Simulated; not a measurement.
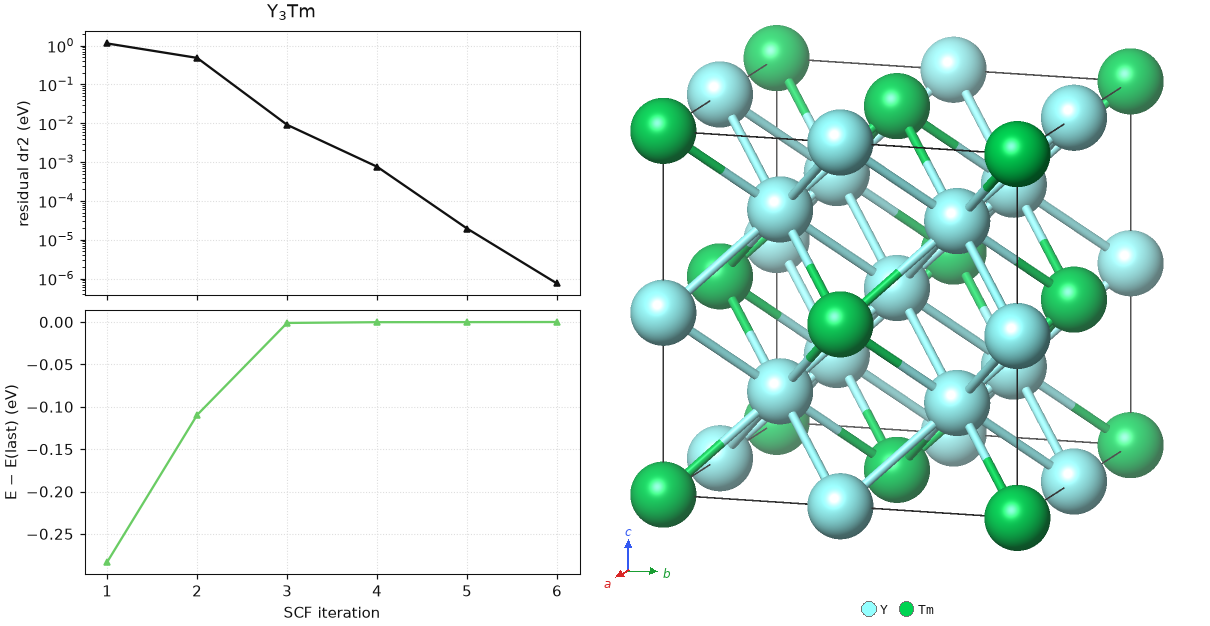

Beside the plot: the structure in its conventional cell.

The plot shows the SCF iterations of a calculation: density residual dr2, Harris–Foulkes energy less its last value.

The run: Y$_{3}$Tm (Fm-3m, 8 atoms in the cell), by the program, DFT PBE, scalar-relativistic, plane waves, PAW; 4f electrons in the core of a trivalent norm-conserving potential; cutoff 690 eV, 6×6×6 k-mesh, Gaussian smearing of 0.2 eV, no spin polarisation.

How did this run end?

It did not finish: the time limit cut it off after 6 iterations. The residual is still falling at the last step (down to 7 × 10⁻⁷).

Timing: the PBE single point behind this was stopped at its time limit after 46 s of wall time on one thread of Arm Neoverse V1. Shared host; development build.
